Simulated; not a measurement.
# NS+ (singlet): one geometry, many settings

What do other methods and options give for NS+ (singlet) at this geometry, and how long do they take?

The runs use an electronic-structure code, Gaussian basis; the settings change from run to run.

8 further runs of the same task are left out: 1 that didn't finish, 7 set aside as unsound or not needed.

**1. The geometry**

The geometry is a PBE0/def2-TZVP stationary point (not a proven minimum) of the parent state, kept for this charge and spin.

2 atoms, charge 1, spin multiplicity 1.

Atoms are counted from 1 here; the program's logs count them from 0.

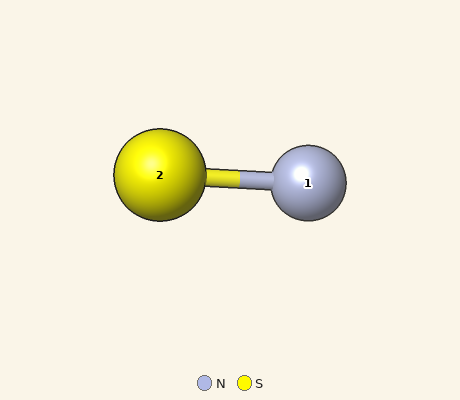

The geometry (nitrogen light blue, sulfur yellow); atoms are numbered from 1 in the order of the file.

**2. CCSDT(Q)/B on UHF/6-31G**

File in.yaml:

```yaml
crystal:
  periodic: [false, false, false]
  atoms:
    - {symbol: N, position_ang: [0.000000, 0.000000, 0.000000]}
    - {symbol: S, position_ang: [0.000000, 0.000000, 1.594600]}
basis:
  gaussian: {orbitals: 6-31G, point_charges: [{charge: 1.00, position_ang: [3.371, 0.428, -0.516]}]}
total_charge: 1
magnetization: {spin_polarized: true, initial_magnetization: 0}
correlation: {method: ccsdt_q_b, electrons: outside_noble_gas}
scf: {lower_state_search: off}
```

Command:

```console
$ dft run in.yaml --threads 1 --pin off --events-out ev --progress --plain --max-ram 2393MiB
```

The log of the run, shortened:

```text
Functional definition: HF
  name "HF"
  cite "Fock, Z. Phys. 61, 126 (1930) doi:10.1007/BF01340294"
  parent pbe
[...]
456 factors; integrals over basis functions are off by at most 3.5e-8 eV
[...]
mean field -12280.32100103 eV, -451.2934728874 hartree, gradient 2.1e-6 eV, S^2 0.000000; 0 other end points of the search recorded, 0 dependent functions left out
6 core orbitals not correlated: weight in the atoms' cores, before any rotation towards them, 1.000 or more for the frozen orbitals, at most 0.000 for the correlated occupied ones
reference -12280.32100103 eV, -451.2934728874 hartree; 5, 5 occupied and 11, 11 virtual orbitals, 456 factors
second order -7.56395239 eV of doubles, -0.00000000 eV of singles
cycle   1  -5.40269245 eV  change     2.2e0 eV  update   2.3e-1
[...]
cycle  16  -6.82632760 eV  change   -5.8e-7 eV  update   7.0e-7
perturbative correction -0.14172964 eV, -0.0052084684 hartree
Total energy: -12287.28905828 eV, -451.5495442680 hartree
Checks for a lower state left out: stability, starts, cluster_reference, orbital_swaps, neighbouring_geometries, increment
```

Wall time 4.3 s (1 thread of Intel Xeon at 2.50GHz, shared host).

From the report: ⟨S²⟩ of the determinant 0.000 (pure singlet: 0.00); correlation -6.9681 eV; T1 0.023; largest double amplitude 0.20.

**3. NEVPT2(4,3)/6-31G**

File in.yaml:

```yaml
crystal:
  periodic: [false, false, false]
  atoms:
    - {symbol: N, position_ang: [0.000000, 0.000000, 0.000000]}
    - {symbol: S, position_ang: [0.000000, 0.000000, 1.594600]}
basis:
  gaussian: {orbitals: 6-31G}
total_charge: 1
correlation: {method: sc_nevpt2, electrons: outside_noble_gas, active_space: {window: {electrons: 4, orbitals: 3}, states: [{multiplicity: 1, weights: [0.5, 1]}, {multiplicity: 3, weights: [1]}], root: 1}}
```

Same command.

The log of the run, shortened:

```text
Functional definition: HF
  name "HF"
  cite "Fock, Z. Phys. 61, 126 (1930) doi:10.1007/BF01340294"
  parent pbe
[...]
456 factors; integrals over basis functions are off by at most 3.5e-8 eV
[...]
mean field -12283.95885956 eV, -451.4271617223 hartree, gradient 4.2e-6 eV, S^2 0.000000; 1 other end points of the search recorded, 0 dependent functions left out; unrestricted orbitals would lower it
reference -12283.95885956 eV, -451.4271617223 hartree; 11, 11 occupied and 11, 11 virtual orbitals, 456 factors
state -12285.47281796 eV, -451.4827986675 hartree
state -12281.29030782 eV, -451.3290942549 hartree
state -12285.47281796 eV, -451.4827986675 hartree; corrected -12290.15476702 eV, -451.6548571218 hartree
state -12281.29030782 eV, -451.3290942549 hartree; corrected -12284.85615521 eV, -451.4601367292 hartree
state -12282.87926198 eV, -451.3874872432 hartree
state -12282.87926198 eV, -451.3874872432 hartree; corrected -12286.42460734 eV, -451.5177762820 hartree
Total energy: -12284.85615521 eV, -451.4601367292 hartree
```

It took 2 s on 1 thread of Intel Xeon at 2.50GHz, shared host.

From the report: 5 determinants; active occupations (of the averaged states) 1.60, 1.54, 0.86.

**4. MRCISD+Q(14,7)/6-31G**

File in.yaml:

```yaml
crystal:
  periodic: [false, false, false]
  atoms:
    - {symbol: N, position_ang: [0.000000, 0.000000, 0.000000]}
    - {symbol: S, position_ang: [0.000000, 0.000000, 1.594600]}
basis:
  gaussian: {orbitals: 6-31G}
total_charge: 1
correlation: {method: fic_mrcisd_q, electrons: all, active_space: {window: {electrons: 14, orbitals: 7}}}
```

Same command.

The log of the run, shortened:

```text
Functional definition: HF
  name "HF"
  cite "Fock, Z. Phys. 61, 126 (1930) doi:10.1007/BF01340294"
  parent pbe
[...]
272 factors; integrals over basis functions are off by at most 1.6e-4 eV
[...]
a density is far from that of the atoms, so the factors are made again for it
301 factors; integrals over basis functions are off by at most 4.5e-5 eV
[...]
mean field -12283.95885094 eV, -451.4271614056 hartree, gradient 2.9e-6 eV, S^2 0.000000; 2 other end points of the search recorded, 0 dependent functions left out; unrestricted orbitals would lower it
reference -12283.95885094 eV, -451.4271614056 hartree; 11, 11 occupied and 11, 11 virtual orbitals, 301 factors
state -12283.95885094 eV, -451.4271614056 hartree
contracted CI cycle   1: correlation 0.00000000 eV, 0.0000000000 hartree, residual 2.00e1 eV
contracted CI cycle   2: correlation -5.34803330 eV, -0.1965365987 hartree, residual 4.66e0 eV
[...]
contracted CI cycle   4: correlation -5.88844468 eV, -0.2163963508 hartree, residual 1.03e0 eV
contracted CI cycle   5: correlation -5.92084496 eV, -0.2175870389 hartree, residual 5.95e-1 eV
contracted CI cycle   6: correlation -5.92894299 eV, -0.2178846363 hartree, residual 2.51e-1 eV
contracted CI cycle   7: correlation -5.92997399 eV, -0.2179225247 hartree, residual 9.63e-2 eV
contracted CI cycle   8: correlation -5.93011328 eV, -0.2179276436 hartree, residual 3.13e-2 eV
contracted CI cycle   9: correlation -5.93013257 eV, -0.2179283524 hartree, residual 1.33e-2 eV
contracted CI cycle  10: correlation -5.93013554 eV, -0.2179284616 hartree, residual 5.60e-3 eV
contracted CI cycle  11: correlation -5.93013602 eV, -0.2179284793 hartree, residual 2.11e-3 eV
contracted CI cycle  12: correlation -5.93013610 eV, -0.2179284819 hartree, residual 8.21e-4 eV
state -12283.95885094 eV, -451.4271614056 hartree; corrected -12290.71558201 eV, -451.6754666926 hartree
WARN: 7 active orbitals are nearly empty or full. The corrections depend on them more than the energy does, and are more stable in an active space without them
Total energy: -12290.71558201 eV, -451.6754666926 hartree
```

It took 5.5 s on 1 thread of Intel Xeon at 2.50GHz, shared host.

From the report: 1 determinant; active occupations 2.00, 2.00, 2.00, 2.00, 2.00, 2.00, 2.00. The report marks this result as in doubt.

**5. BCCD(T) on RHF/def2-SVPD**

File in.yaml:

```yaml
crystal:
  periodic: [false, false, false]
  atoms:
    - {symbol: N, position_ang: [0.000000, 0.000000, 0.000000]}
    - {symbol: S, position_ang: [0.000000, 0.000000, 1.594600]}
basis:
  gaussian: {orbitals: def2-SVPD}
total_charge: 1
magnetization: {spin_polarized: false}
correlation: {method: bccd_t, electrons: all}
scf: {lower_state_search: full}
```

The command is unchanged.

The log of the run, shortened:

```text
Functional definition: HF
  name "HF"
  cite "Fock, Z. Phys. 61, 126 (1930) doi:10.1007/BF01340294"
  parent pbe
[...]
439 factors; integrals over basis functions are off by at most 1.1e-3 eV
[...]
mean field -12282.10119503 eV, -451.3588938103 hartree, gradient 1.2e-6 eV, S^2 0.000000; 0 other end points of the search recorded, 0 dependent functions left out; unrestricted orbitals would lower it
reference -12282.10119503 eV, -451.3588938103 hartree; 11, 11 occupied and 36, 36 virtual orbitals, 439 factors
second order -10.06211077 eV of doubles, -0.00000000 eV of singles
cycle   1  -8.50503966 eV  change     1.6e0 eV  update   1.9e-1
[...]
cycle  10  -9.59759475 eV  change   -7.9e-7 eV  update   1.5e-5
perturbative correction -0.75852906 eV, -0.0278754289 hartree
WARN: the results are in doubt because among natural orbitals full CI differs from the method by -0.115 eV
Total energy: -12292.45731885 eV, -451.7394743408 hartree
In doubt: among natural orbitals full CI differs from the method by -0.115 eV
```

Wall time 3.9 s (1 thread of Intel Xeon at 2.50GHz, shared host).

From the report: correlation -10.3561 eV; largest double amplitude 0.16. Mind the lines of doubt at the end of the log.

**6. MP2 on UHF/STO-3G**

File in.yaml:

```yaml
crystal:
  periodic: [false, false, false]
  atoms:
    - {symbol: N, position_ang: [0.000000, 0.000000, 0.000000]}
    - {symbol: S, position_ang: [0.000000, 0.000000, 1.594600]}
basis:
  gaussian: {orbitals: STO-3G}
total_charge: 1
magnetization: {spin_polarized: true, initial_magnetization: 0}
correlation: {method: mp2, electrons: outside_noble_gas}
scf: {lower_state_search: off}
```

The command is unchanged.

The log of the run, shortened:

```text
Functional definition: HF
  name "HF"
  cite "Fock, Z. Phys. 61, 126 (1930) doi:10.1007/BF01340294"
  parent pbe
[...]
159 factors; integrals over basis functions are off by at most 1.8e-5 eV
[...]
mean field -12151.45208201 eV, -446.5576274637 hartree, gradient 5.5e-6 eV, S^2 0.000000; 0 other end points of the search recorded, 0 dependent functions left out
6 core orbitals not correlated: weight in the atoms' cores, before any rotation towards them, 1.000 or more for the frozen orbitals, at most 0.000 for the correlated occupied ones
reference -12151.45208201 eV, -446.5576274637 hartree; 5, 5 occupied and 3, 3 virtual orbitals, 159 factors
second order -6.66669987 eV of doubles, -0.00000000 eV of singles
Total energy: -12158.11878187 eV, -446.8026241649 hartree
Checks for a lower state left out: stability, starts, cluster_reference, orbital_swaps, neighbouring_geometries, increment
```

Wall time 0.29 s (1 thread of Intel Xeon at 2.50GHz, shared host).

From the report: ⟨S²⟩ of the determinant 0.000 (pure singlet: 0.00).

**7. BCCD on RHF/STO-3G**

File in.yaml:

```yaml
crystal:
  periodic: [false, false, false]
  atoms:
    - {symbol: N, position_ang: [0.000000, 0.000000, 0.000000]}
    - {symbol: S, position_ang: [0.000000, 0.000000, 1.594600]}
basis:
  gaussian: {orbitals: STO-3G}
total_charge: 1
magnetization: {spin_polarized: false}
hamiltonian: {pseudopotentials: {relativity: none}}
correlation: {method: bccd, electrons: valence}
```

Same command.

The log of the run, shortened:

```text
Functional definition: HF
  name "HF"
  cite "Fock, Z. Phys. 61, 126 (1930) doi:10.1007/BF01340294"
  parent pbe
[...]
159 factors; integrals over basis functions are off by at most 1.8e-5 eV
[...]
mean field -12151.45208201 eV, -446.5576274637 hartree, gradient 4.9e-7 eV, S^2 0.000000; 0 other end points of the search recorded, 0 dependent functions left out; unrestricted orbitals would lower it
6 core orbitals not correlated: weight in the atoms' cores, before any rotation towards them, 1.000 or more for the frozen orbitals, at most 0.000 for the correlated occupied ones
reference -12151.45208201 eV, -446.5576274637 hartree; 5, 5 occupied and 3, 3 virtual orbitals, 159 factors
second order -6.66669987 eV of doubles, -0.00000000 eV of singles
cycle   1  -4.71139347 eV  change     1.7e0 eV  update   1.7e-1
[...]
cycle  11  -5.67014102 eV  change   -1.7e-6 eV  update   1.8e-6
WARN: the results are in doubt because among natural orbitals full CI differs from the method by -0.275 eV
Total energy: -12157.12222302 eV, -446.7660013027 hartree
In doubt: among natural orbitals full CI differs from the method by -0.275 eV
```

Run time: 0.83 s. Hardware: 1 thread of Intel Xeon at 2.50GHz, shared host.

From the report: correlation -5.6701 eV; largest double amplitude 0.22. Mind the lines of doubt at the end of the log.

**8. BCCD(T)/aug-cc-pVDZ**

File in.yaml:

```yaml
crystal:
  periodic: [false, false, false]
  atoms:
    - {symbol: N, position_ang: [0.000000, 0.000000, 0.000000]}
    - {symbol: S, position_ang: [0.000000, 0.000000, 1.594600]}
basis:
  gaussian: {orbitals: aug-cc-pVDZ, point_charges: [{charge: -0.50, position_ang: [4.183, 0.971, 0.809]}]}
total_charge: 1
magnetization: {spin_polarized: false}
hamiltonian: {xc: {name: PBE0}}
correlation: {method: bccd_t, electrons: all, diis_vectors: 12}
scf: {lower_state_search: off}
```

Same command.

The log of the run, shortened:

```text
Functional definition: PBE0
  name "PBE0"
  cite "Adamo & Barone, J. Chem. Phys. 110, 6158 (1999) doi:10.1063/1.478522"
  cite "Perdew, Burke & Ernzerhof, Phys. Rev. Lett. 77, 3865 (1996) doi:10.1103/PhysRevLett.77.3865"
  parent pbe
[...]
510 factors; integrals over basis functions are off by at most 7.2e-4 eV
[...]
mean field -12309.55691539 eV, -452.3678729234 hartree, gradient 9.5e-7 eV, S^2 0.000000; 0 other end points of the search recorded, 0 dependent functions left out
reference -12288.45692236 eV, -451.5924624815 hartree; 11, 11 occupied and 39, 39 virtual orbitals, 510 factors
second order -10.77405817 eV of doubles, -0.29362876 eV of singles
cycle   1  -8.57342742 eV  change     2.5e0 eV  update   2.1e-1
[...]
cycle  11  -9.88059561 eV  change   -1.3e-5 eV  update   4.3e-6
perturbative correction -0.74421693 eV, -0.0273494679 hartree
Total energy: -12299.08173491 eV, -451.9829171408 hartree
Checks for a lower state left out: stability, starts, cluster_reference, orbital_swaps, neighbouring_geometries, increment
```

It took 5.5 s on 1 thread of Intel Xeon at 2.50GHz, shared host.

From the report: correlation -10.6248 eV; largest double amplitude 0.16.

**9. CCSDT on RHF/def2-SVP**

File in.yaml:

```yaml
crystal:
  periodic: [false, false, false]
  atoms:
    - {symbol: N, position_ang: [0.000000, 0.000000, 0.000000]}
    - {symbol: S, position_ang: [0.000000, 0.000000, 1.594600]}
basis:
  gaussian: {orbitals: def2-SVP}
total_charge: 1
magnetization: {spin_polarized: false}
correlation: {method: ccsdt, electrons: valence}
```

Same command.

The log of the run, shortened:

```text
Functional definition: HF
  name "HF"
  cite "Fock, Z. Phys. 61, 126 (1930) doi:10.1007/BF01340294"
  parent pbe
[...]
519 factors; integrals over basis functions are off by at most 1.6e-7 eV
[...]
mean field -12281.85308385 eV, -451.3497758925 hartree, gradient 7.7e-7 eV, S^2 0.000000; 1 other end points of the search recorded, 0 dependent functions left out; unrestricted orbitals would lower it
[...]
unrestricted determinant -12283.39869590 eV, -451.4065760877 hartree, S^2 1.3130
6 core orbitals not correlated: weight in the atoms' cores, before any rotation towards them, 1.000 or more for the frozen orbitals, at most 0.000 for the correlated occupied ones
reference -12281.85308385 eV, -451.3497758925 hartree; 5, 5 occupied and 21, 21 virtual orbitals, 519 factors
second order -9.54739833 eV of doubles, -0.00000000 eV of singles
cycle   1  -8.10955339 eV  change     1.4e0 eV  update   2.1e-1
[...]
cycle  17  -9.77267813 eV  change    7.5e-7 eV  update   1.6e-7
WARN: the results are in doubt because among natural orbitals full CI differs from the method by -0.103 eV
Total energy: -12291.62576199 eV, -451.7089151898 hartree
In doubt: among natural orbitals full CI differs from the method by -0.103 eV
```

It took 6.5 s on 1 thread of Intel Xeon at 2.50GHz, shared host.

From the report: correlation -9.7727 eV; T1 0.026; largest double amplitude 0.19. Mind the lines of doubt at the end of the log.

**10. MRCISD+Q(relaxed)(2,2)/6-31G**

File in.yaml:

```yaml
crystal:
  periodic: [false, false, false]
  atoms:
    - {symbol: N, position_ang: [0.000000, 0.000000, 0.000000]}
    - {symbol: S, position_ang: [0.000000, 0.000000, 1.594600]}
basis:
  gaussian: {orbitals: 6-31G}
total_charge: 1
correlation: {method: fic_mrcisd_q_relaxed, electrons: outside_noble_gas, active_space: {window: {electrons: 2, orbitals: 2}}}
accuracy: high
scf: {lower_state_search: off}
```

The command is unchanged.

The log of the run, shortened:

```text
Functional definition: HF
  name "HF"
  cite "Fock, Z. Phys. 61, 126 (1930) doi:10.1007/BF01340294"
  parent pbe
[...]
465 factors; integrals over basis functions are off by at most 3.0e-9 eV
[...]
mean field -12283.95885959 eV, -451.4271617234 hartree, gradient 8.6e-8 eV, S^2 0.000000; 0 other end points of the search recorded, 0 dependent functions left out
reference -12283.95885959 eV, -451.4271617234 hartree; 11, 11 occupied and 11, 11 virtual orbitals, 465 factors
state -12285.51591320 eV, -451.4843823882 hartree
contracted CI cycle   1: correlation 0.00000000 eV, 0.0000000000 hartree, residual 1.59e1 eV
contracted CI cycle   2: correlation -4.05376515 eV, -0.1489731214 hartree, residual 4.64e0 eV
contracted CI cycle   3: correlation -4.54942492 eV, -0.1671882821 hartree, residual 2.31e0 eV
[...]
contracted CI cycle  14: correlation -4.71039975 eV, -0.1731039978 hartree, residual 1.55e-4 eV
contracted CI cycle  15: correlation -4.71039975 eV, -0.1731039979 hartree, residual 6.33e-5 eV
contracted CI cycle  16: correlation -4.71039975 eV, -0.1731039979 hartree, residual 2.32e-5 eV
contracted CI cycle  17: correlation -4.71039975 eV, -0.1731039979 hartree, residual 1.02e-5 eV
contracted CI cycle  18: correlation -4.71039975 eV, -0.1731039979 hartree, residual 4.37e-6 eV
contracted CI cycle  19: correlation -4.71039975 eV, -0.1731039979 hartree, residual 1.52e-6 eV
contracted CI cycle  20: correlation -4.71039975 eV, -0.1731039979 hartree, residual 4.98e-7 eV
contracted CI cycle  21: correlation -4.71039975 eV, -0.1731039979 hartree, residual 2.18e-7 eV
state -12285.51591320 eV, -451.4843823882 hartree; corrected -12290.86749937 eV, -451.6810495526 hartree
Total energy: -12290.86749937 eV, -451.6810495526 hartree
Checks for a lower state left out: stability, starts, cluster_reference, orbital_swaps, neighbouring_geometries, increment
```

It took 2.3 s on 1 thread of Intel Xeon at 2.50GHz, shared host.

From the report: 4 determinants; active occupations 1.79, 0.21.

**11. The runs in one table**

Where basis and cores are those of an earlier FCI/6-31G run (-12290.9054 eV), and the state is the same kind, the miss against it is given. † marks a result that the program doubts.

```
                                                        level         correlated  functions  energy (eV)  from FCI (meV)    time
              CCSDT(Q)/B on UHF/6-31G (beside a point charge)  outside noble gas         22  -12287.2891                   4.3 s
             NEVPT2(4,3)/6-31G (excited root 1 of an average)  outside noble gas         22  -12284.8562                     2 s
                                       MRCISD+Q(14,7)/6-31G †                all         22  -12290.7156                   5.5 s
                                   BCCD(T) on RHF/def2-SVPD †                all         47  -12292.4573                   3.9 s
                                            MP2 on UHF/STO-3G  outside noble gas         14  -12158.1188                  0.29 s
                                         BCCD on RHF/STO-3G †            valence         14  -12157.1222                  0.83 s
BCCD(T)/aug-cc-pVDZ (beside a point charge, on PBE0 orbitals)                all         50  -12299.0817                   5.5 s
                                      CCSDT on RHF/def2-SVP †            valence         32  -12291.6258                   6.5 s
                                 MRCISD+Q(relaxed)(2,2)/6-31G  outside noble gas         22  -12290.8675            37.9   2.3 s
```

**12. What came out**

| quantity | value |
| --- | --- |
| runs | 9 |
| quickest | MP2 on UHF/STO-3G, 0.29 s |
| slowest | CCSDT on RHF/def2-SVP †, 6.5 s |

What this shows: Total energies in different bases, with other cores or another treatment of relativity can't be set against each other. CCSDT on RHF/def2-SVP † took 22 times as long as MP2 on UHF/STO-3G; the jobs differ in more than the method.
